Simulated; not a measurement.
# V_Cs in CsHgF3 (Pm-3m), charge −1, part 2 of 2

Wanted: the geometry of V_Cs at charge −1 in CsHgF3 (Pm-3m), and the states that it brings. We take a cell of 40 host atoms with 1 Cs taken out.

Plane-wave PAW DFT, PBEsol; relaxation and single points of a defect supercell at fixed charge in a uniform background.

So far: Set-up; Relaxing the atoms, PBEsol.

## (2) Relaxing the atoms, PBEsol (continued)

Level of this step: plane-wave PAW DFT, PBEsol; relaxation of all atoms of a defect supercell at fixed charge in a uniform background.

The steps of the relaxation:

```
step  energy less that of the first step (eV)  largest force component (eV/Å)
   1                                   0.0000                          1.3118
   2                                  -0.8901                          0.3878
   3                                  -1.0552                          0.5537
   4                                  -1.1634                          0.0990
   5                                  -1.1565                          0.4001
   6                                  -1.1759                          0.0380
   7                                  -1.1747                          0.0358
   8                                  -1.1782                          0.0129
   9                                  -1.1785                          0.0134
  10                                  -1.1788                          0.0085
  11                                  -1.1790                          0.0062
  12                                  -1.1791                          0.0066
  13                                  -1.1793                          0.0075
```

Relaxation steps 5, 7 were tried and not accepted.

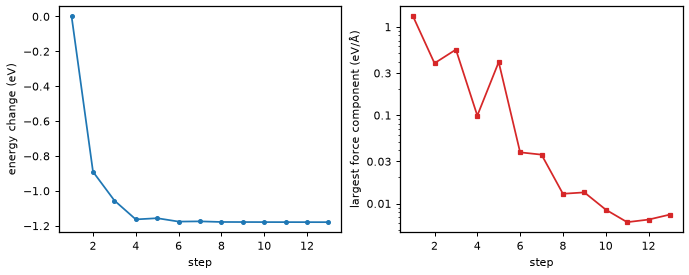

Energy and largest force along the relaxation.

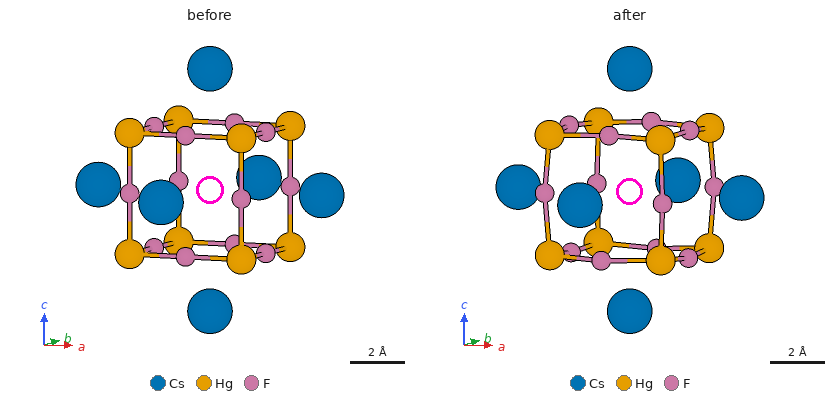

Before and after: the atoms that start within 5 Å of the centre. F8, which moves most, is ringed if it is among them. A ring with no atom in it marks the empty centre.

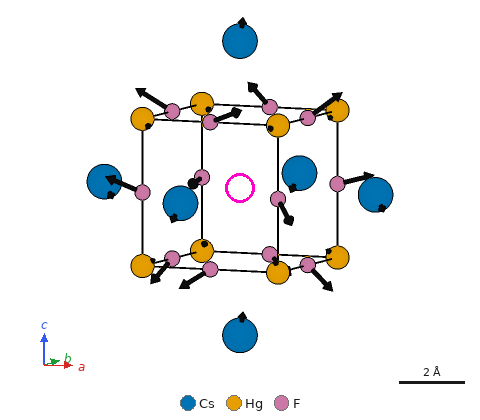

Displacements in the relaxation from the typed sites near the centre, exaggerated, the mean shift taken out; the longest in the cell stands for 0.23 Å. A ring marks the centre wherever it is empty.

The atoms that moved most (Å, from the sites as typed, ahead of the random displacement, the mean shift of all atoms taken out):

| atom | dx | dy | dz | length |
| --- | --- | --- | --- | --- |
| F8 | -0.226 | -0.021 | 0.009 | 0.227 |
| F28 | 0.185 | -0.056 | 0.070 | 0.206 |
| F20 | -0.155 | -0.071 | 0.109 | 0.202 |
| F39 | 0.134 | 0.093 | 0.116 | 0.200 |
| F29 | 0.118 | -0.110 | -0.107 | 0.194 |
| F9 | -0.141 | -0.104 | 0.078 | 0.192 |
| F37 | -0.136 | 0.063 | 0.102 | 0.182 |
| F38 | 0.135 | 0.109 | 0.036 | 0.177 |

Final coordinates:

```xyz
39
Lattice="9.1429 0.0000 0.0000 0.0000 9.1429 0.0000 0.0000 0.0000 9.1429" Properties=species:S:1:pos:R:3 pbc="T T T"
Cs    0.0077   -0.0395    0.0496
Hg    2.3072    2.2925    2.3025
F     0.1238    2.2751    2.2673
F     2.3135    2.2735   -0.0918
F     2.2781   -0.0274    2.2822
Cs    0.0054   -0.0252    4.5373
Hg    2.2934    2.3019    6.8389
F    -0.2254    2.2572    6.8704
F     2.1449    2.1744    4.6536
F     2.3224    0.0815    6.8653
Cs    0.0042    4.5898    0.0328
Hg    2.3036    6.8293    2.3130
F    -0.0616    6.8558    2.2794
F     2.2875    6.8590    0.0749
F     2.1735    4.5778    2.1681
Cs    0.0072    4.5930    4.5360
Hg    2.3091    6.8374    6.8500
F     0.1641    6.8811    6.8654
F     2.1761    6.9681    4.5201
F     2.1310    4.4935    6.9701
Cs    4.5663   -0.0232    0.0246
Hg    6.8453    2.2931    2.3126
F     4.4677    2.1621    2.2087
F     6.8335    2.2752    0.1322
F     6.8649   -0.0093    2.2817
Cs    4.5662   -0.0447    4.5336
Hg    6.8318    2.2902    6.8513
F     4.7572    2.2230    6.9316
F     6.9756    2.1683    4.4683
F     6.8214   -0.1176    6.8629
Cs    4.5674    4.5930    0.0589
Hg    6.8398    6.8300    2.3089
F     4.6280    6.9638    2.1827
F     6.8566    6.8635   -0.0352
F     6.9824    4.5628    2.1760
Hg    6.8474    6.8276    6.8445
F     4.4358    6.9127    6.9638
F     6.9932    6.9587    4.6115
F     6.9918    4.6576    6.9770
```

The largest force component ends at 0.0075 eV/Å, within the tolerance of 0.01 eV/Å. The energy fell by 1.18 eV, counted from the randomly displaced start.

The atoms nearest to the centre after the run:

```csv
atom,distance (Å)
F28,3.335
F37,3.350
F23,3.376
F33,3.381
F19,3.389
F15,3.395
F35,3.399
F38,3.401
F29,3.401
F9,3.412
F39,3.414
F20,3.423
```

## (3) Single point on the relaxed structure

Defect states can disperse in a cell of this size, so the energy is taken again at a 2×2×2 shifted mesh, on the relaxed structure. This run also reports how far each state near the gap is spread.

The sampling is now a 2×2×2 shifted mesh.

The input, qm1.point/input.yaml:

```yaml
crystal:
  checkpoint: "../qm1.relax.run"
  host: checkpoint
total_charge: -1
basis:
  ecutwfc: 420
  xc_grid: 2
hamiltonian:
  xc: pbesol
kpoints:
  mp_grid: { grid: [2, 2, 2], shift: [0.5, 0.5, 0.5] }
scf:
  occupations: { method: fermi_dirac, width: 0.01 }
  max_iter: 60
output:
  forces: true
  eigenvalues: true
  charged_corrections:
    epsilon: 3.33
    static_epsilon: 15.26
    defect_position: [0.5, 0.5, 0.5]
  eigenstates: { localisation: true }
  populations: true
  band_densities: [{ bands: [v1, v1] }, { bands: [c1, c1] }]
  write_density: true
  write_potential: true
  volumetric_format: npy
checkpoint:
  read: "../qm1.relax.run"
  write: "../qm1.point.run"
  compress: false
  write_wavefunctions: false
  write_every: 100000
```

Command:

```bash
> dft run input.yaml --threads 4 --pin off --max-ram 6594MiB --backend cpu --events-out ev --progress --plain --runs-dir out
```

Numbers of over 12 decimals in the logs are rounded to 6 here.

Output:

```text
[...]
crystal.checkpoint: the structure is that of <dir>, a `relax` run, at its step 13: its result, under pbesol at a charge of -1 e; 39 atoms read, 0 with a starting moment; crystal.structure_sha256 for this input is
[...]
Crystal: 39 atoms, lattice volume = 764.283 Å³
Basis set: ecut = 420 eV, 14939 PW (Γ), exchange–correlation on 128×128×128 points (8 copies of the dense FFT grid, shifted against one another)
Bands: 236, of which v1, the nominal top of the filled ones, is band 196 counted from 1 (195 counted from 0)
Symmetry: 1 space group operations
[...]
k-points: 4 of 8 (time reversal used)
[...]
Stability of the state it starts from, as read at its close in the unpolarized treatment: not read negative (Ritz values of 1 − χ₀K, real part plus size of imaginary part, from 1.1 to 1.6, by its mixing steps under no symmetry)
[...]
iter 1 solved again at ethr=1.81e-5 eV; its pass at ethr=3.10e-3 eV (dr2=7.09e-2 eV) is discarded
[...]
SCF iter   9: F=-167658.071186 eV  HF=-167658.071186 eV  |F-HF|=2.48e-8  |Δ(HF+E_count)|=   3.20e-8  Δρ=1.69e-6  dr2=3.17e-8  ethr=2.55e-11  ⟨swp⟩=10.8  Hψ=7067  notcnv=0
SCF 1 converged in 9 iterations: F = -167658.071186 eV  dr2 = 3.17e-8
[...]
WARN: The input density's exchange-correlation potential varies sharply where the density is thin. Do not read a vacuum level from v_tot or v_xc, or from such a field of the output density. [...]
SCF converged after 9 iterations
Free energy (F): -167658.071186 eV
[...]
Internal energy: -167658.071186 eV  (E = F + TS)
E sigma→0 (E₀):  -167658.071186 eV
Fermi energy:    5.675649 eV
[...]
--- Forces (eV/Å), atoms counted from 1 ---
  atom   1  Cs    -0.00845208     0.02041134    -0.02991480
  atom   2  Hg     0.04144874     0.03884960     0.04315054
  [... 6 atoms left out ...]
  atom   9  F     -0.03267557    -0.02411290    -0.08011248
  [... 5 atoms left out ...]
  atom  15  F     -0.02039658     0.01050888    -0.01967911
  [... 3 atoms left out ...]
  atom  19  F     -0.02445167     0.02273378    -0.00213536
  [... 3 atoms left out ...]
  atom  23  F      0.08249772    -0.02834372    -0.02985041
  [... 4 atoms left out ...]
  atom  28  F     -0.28034726    -0.03926816     0.04254300
  atom  29  F      0.03545106    -0.02981804     0.02060804
  [... 3 atoms left out ...]
  atom  33  F     -0.06009107     0.02093597    -0.02101191
  [... 1 atom left out ...]
  atom  35  F      0.02116081     0.05249337    -0.02146641
  [... 1 atom left out ...]
  atom  37  F      0.15117410     0.03271013     0.03453066
  atom  38  F      0.02371029     0.02177032    -0.08289175
  [... 1 atom left out ...]
  max |Σ_I F_I| component: 2.20e-5 eV/Å
--- Charged-cell corrections in eV (Makov–Payne, q = -1.000 e, ε = 3.330 of the electrons, 15.260 with the ions) ---
[...]
E_corr1          = +0.670962  (monopole, q²α_M/2εL)
  F Makov-Payne    = n/a  (the rows are of the electrons' constant alone; dft place-levels tells what screens the charge)
[...]
--- Band table (eV) ---
[...]
[... further k-points left out ...]
--- Löwdin populations: 39 sites ---
  site symbol       q [e]
     0     Cs      8.1864
     1     Hg     18.5775
  [... 6 atoms left out ...]
     8      F      7.6777
  [... 5 atoms left out ...]
    14      F      7.6841
  [... 3 atoms left out ...]
    18      F      7.6812
  [... 3 atoms left out ...]
    22      F      7.6732
  [... 4 atoms left out ...]
    27      F      7.6531
    28      F      7.6737
  [... 3 atoms left out ...]
    32      F      7.6810
  [... 1 atom left out ...]
    34      F      7.6843
  [... 1 atom left out ...]
    36      F      7.6662
    37      F      7.6830
  [... 1 atom left out ...]
  spilling = 0.004675 (of n_electrons = 392.000000)
--- Band densities, each state counted as filled ---
  window                                       electrons  max residual (eV)  cut levels
  bands: [v1, v1]                               2.000000             2.6e-9           0
  bands: [c1, c1]                               2.000000             3.3e-5           0
```

The job ended after 52 s (4 threads of Arm Neoverse V2, shared host; peak memory 3.3 GiB; 3.4 min of CPU time).

In the SCF lines HF is the Harris–Foulkes energy and dr2 the Hartree energy of the density residual, in eV; the loop may stop once dr2 is under the threshold and the program's other checks hold. Hψ counts applications of the Hamiltonian.

Under PBEsol at a 2×2×2 shifted mesh the largest force component on this structure is 0.30 eV/Å, so it isn't at rest in these settings.

States next to the filling edge at the first k-point, on the run's own zero (eigenstates.tsv). The participation number counts the atoms that a state is spread over, of 39; bands count from 0.

```csv
spin,band,energy (eV),occupation,participation,largest share on,share
both,190,3.599,2.00,23.0,Hg17,0.09
both,191,4.484,2.00,21.8,Hg27,0.10
both,192,4.653,2.00,13.5,Hg12,0.12
both,193,4.676,2.00,12.9,Hg22,0.14
both,194,4.699,2.00,11.1,Hg36,0.17
both,195,4.737,2.00,18.6,Hg2,0.09
both,196,6.617,0.00,26.0,Hg7,0.06
both,197,7.969,0.00,15.7,Hg7,0.16
both,198,8.017,0.00,17.5,Hg22,0.14
both,199,8.045,0.00,17.6,Hg36,0.12
both,200,8.823,0.00,18.3,Hg32,0.12
```

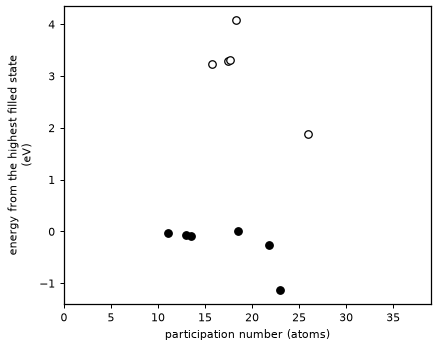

States next to the filling edge at the first k-point: energy against spread. Filled marks are occupied, open marks empty.

Under PBEsol at the first k-point of a 2×2×2 shifted mesh, the highest filled state is spread over 19 of 39 atoms, and the lowest empty one, 1.88 eV above it, is spread over 26 of 39 atoms.

Löwdin populations of the atoms near the centre, and their excess over far atoms of the same element, which can also hold differences between inequivalent host sites (the log counts sites from 0):

```csv
atom,distance from the centre (Å),electrons,excess
F28,3.33,7.653,-0.025
F37,3.35,7.666,-0.012
F23,3.38,7.673,-0.005
F33,3.38,7.681,0.003
F19,3.39,7.681,0.003
F15,3.40,7.684,0.006
F35,3.40,7.684,0.006
F38,3.40,7.683,0.005
```

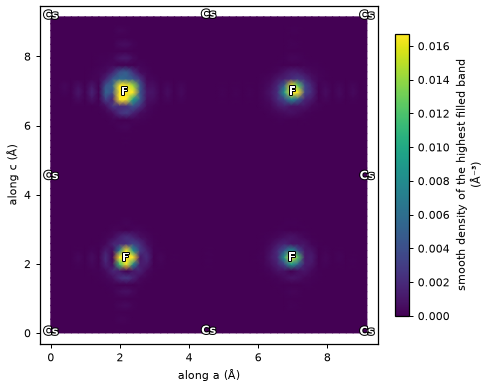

Smooth density of the highest filled band in the ac plane at fractional y = 0.500, through the centre, with atoms of Cs and F within 0.45 Å of it.

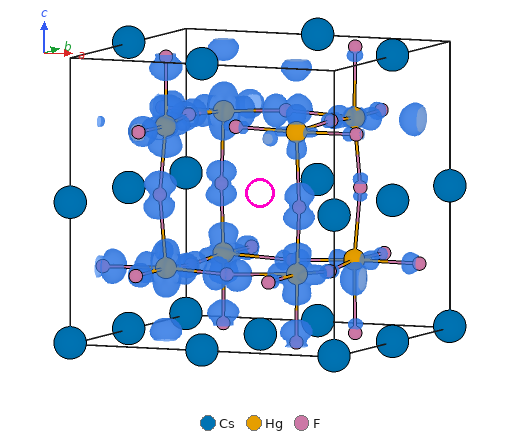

Surface of smooth density of the highest filled band = 0.02 Å⁻³, which holds about 70 % of the integral of its size. A ring marks the centre wherever it is empty.

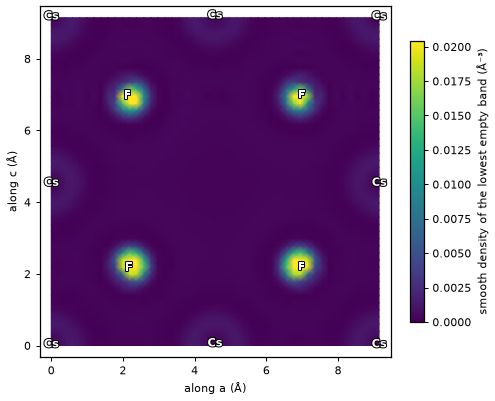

Smooth density of the lowest empty band in the ac plane at fractional y = 0.500, through the centre, with atoms of Cs and F within 0.45 Å of it.

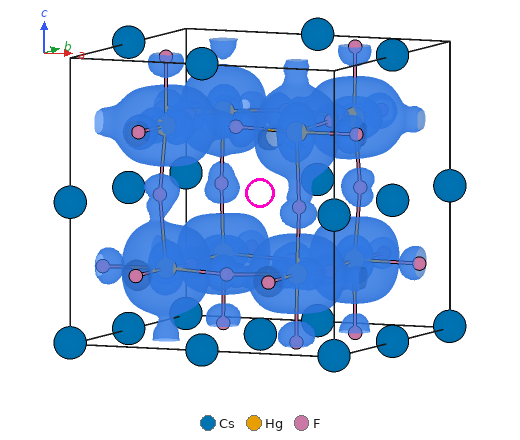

Surface of smooth density of the lowest empty band = 0.0049 Å⁻³, which holds about 70 % of the integral of its size. A ring marks the centre wherever it is empty.

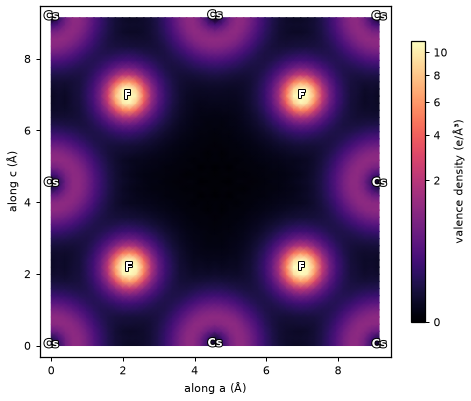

Valence density in the ac plane at fractional y = 0.500, through the centre, with atoms of Cs and F within 0.45 Å of it. It is the smooth field of the valence electrons, not physical close to the nuclei. The colour scale is stretched toward low values.

From the caveats of place-levels on the PBEsol run of this state at a 2×2×2 shifted mesh, each cut to its opening words:

- charge −1: how wide its charge is, is not read beside other atoms or cores, and a band state would take no correction
- charge −1: its alignment with the host at atomic sites is doubtful: the mean over the far sites moves by -0.2369 eV from their farther parts to their nearer, more than [...]
- charge −1: the host's ions (past the first shell or, of a walk that freed a part, those that it held) aren't shown at rest: they stand up to 0.227 Å off their sites, 0.76 [...]

## (4) What came out

| Item | Value |
| --- | --- |
| charge | −1 |
| total moment | none, the run has no spin polarisation |
| energy gained in the first finished relaxation of this state as set up | 1.18 eV, from the randomly displaced start |
| largest displacement from the ideal sites | 0.23 Å |
| atoms nearest to the centre | F 3.33, F 3.35, F 3.38, F 3.38, F 3.39, F 3.40, F 3.40, F 3.40, F 3.40, F 3.41, F 3.41, F 3.42 Å |
| correction by place-levels, image charge and alignment (PBEsol) | 0.72 eV |
| highest filled state at the first k-point | spread over 19 of 39 atoms |
| lowest empty state at the first k-point | 1.88 eV above it, spread over 26 of 39 atoms |

**Reading.** At charge −1 the cell relaxes by 1.18 eV from its start (a figure that depends in part on that start) in its first finished relaxation; after the last one (PBEsol) atoms stand up to 0.23 Å from the ideal sites; at the first k-point the highest filled state is spread over 19 of 39 atoms and the lowest empty one lies 1.88 eV above it. place-levels (PBEsol) holds charge −1 at 0 μB, and puts (0/−1) at 0.00 eV (with band filling) above the valence top, with a gap of 0.53 eV. The energy fell by 1.179 eV from the randomly displaced start; against the sites as typed, F8 ends farthest off, by 0.23 Å, once the mean shift is taken out. Keep in mind: PBEsol makes the gap too small and tends to spread out bound carriers; spin–orbit coupling, which can matter with heavy atoms, is left out; force components of up to 0.30 eV/Å remain in a run at the final settings.

[Logs are printed without paths, hosts, clocks, repeated set-up lines and the standing remarks that a program may print on its own settings, such as how far it seeks lower states.]

[Hosts, paths, dates, database ids (printed as entryN), source tags and the programs' standing remarks are cut or masked in the printed files.]

[A defect's name tells the site on which it was built; relaxed atoms can leave that site.]

[For some hosts the program warned that the k-mesh of the response run may be too coarse for force constants and the static dielectric constant; such warnings are not shown here.]
